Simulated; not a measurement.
**H₂F (doublet): inputs that go wrong at distance H1–H2 along a hydrogen transfer = 1.166 Å**

2 inputs are run for H₂F (doublet) as typed; the log has to tell whether the result can be used and what must change.

Program: an electronic-structure code, Gaussian basis. Level of theory: the settings change from run to run. These are calculated values, not measurements.

## (1) What is computed

The geometry derives from fragments relaxed apart (PBE0/def2-TZVP) and kept rigid, so it is no stationary point. A hydrogen atom is moved between rigid fragments.

3 atoms, charge 0, spin multiplicity 2.

Atoms are counted from 1 here; the program's logs count them from 0.

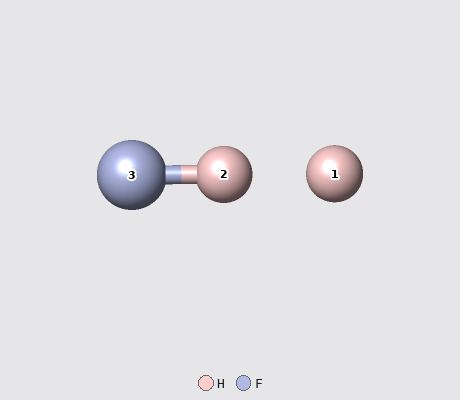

The geometry (hydrogen pink, fluorine light blue); atoms are numbered from 1 in the order of the file.

As a file:

```xyz
3
FH2
H     0.0000    0.0000   -1.1007
H     0.0000    0.0000    0.0653
F     0.0000    0.0000    1.0353
```

## (2) Try 1

File in.yaml:

```yaml
crystal:
  periodic: [false, false, false]
  atoms:
    - {symbol: H, position_ang: [0.000000, 0.000000, -1.100667]}
    - {symbol: H, position_ang: [0.000000, 0.000000, 0.065333]}
    - {symbol: F, position_ang: [0.000000, 0.000000, 1.035333]}
basis:
  gaussian: {orbitals: cc-pVDZ, fitting: {mean_field: def2-universal-jkfit}}
magnetization: {spin_polarized: false, initial_magnetization: 1}
correlation: {method: fic_mrcisd_q, electrons: all}
scf: {lower_state_search: off}
output: {forces: true}
```

Started as:

```sh
$ dft run in.yaml --threads 1 --pin off --events-out ev --progress --plain --max-ram 2393MiB
```

Standard output:

```text
Error: this correlation method needs an active space: name one as the reference
```

It took 0.03 s on 1 thread of Arm Neoverse V1, shared host.

What is wrong: The run was refused. This method needs an active space and has none. Cure: add an active_space block.

## (3) Try 2

File in.yaml:

```yaml
crystal:
  periodic: [false, false, false]
  atoms:
    - {symbol: H, position_ang: [0.000000, 0.000000, -1.100667]}
    - {symbol: H, position_ang: [0.000000, 0.000000, 0.065333]}
    - {symbol: F, position_ang: [0.000000, 0.000000, 1.035333]}
basis:
  gaussian: {orbitals: STO-3G}
magnetization: {spin_polarized: false, initial_magnetization: 1}
hamiltonian: {pseudopotentials: {relativity: scalar}}
correlation: {method: mp2, frozen_orbitals: {H: 9}}
scf: {lower_state_search: off}
output: {forces: true}
```

Launched as before.

Standard output:

```text
Functional definition: HF
  name "HF"
  cite "Fock, Z. Phys. 61, 126 (1930) doi:10.1007/BF01340294"
  parent pbe
  exchange = exact_x
  correlation = 0
these checks for a lower state are left out or cut short: starts, cluster_reference, orbital_swaps, neighbouring_geometries, increment
Error: "frozen_orbitals" has no count for F
```

It took 0.03 s on 1 thread of Arm Neoverse V1, shared host.

What is wrong: The run was refused. The frozen-orbital counts are incomplete or too large. To mend it, leave frozen_orbitals out, or give each element a count that its core has.

## (4) Summary

```tsv
try	level	ended	cause	time
1	'fic_mrcisd_q'/cc-pVDZ	refused	this method needs an active space and has none	0.03 s
2	MP2 on ROHF/STO-3G	refused	the frozen-orbital counts are incomplete or too large	0.03 s
```

2 refused.
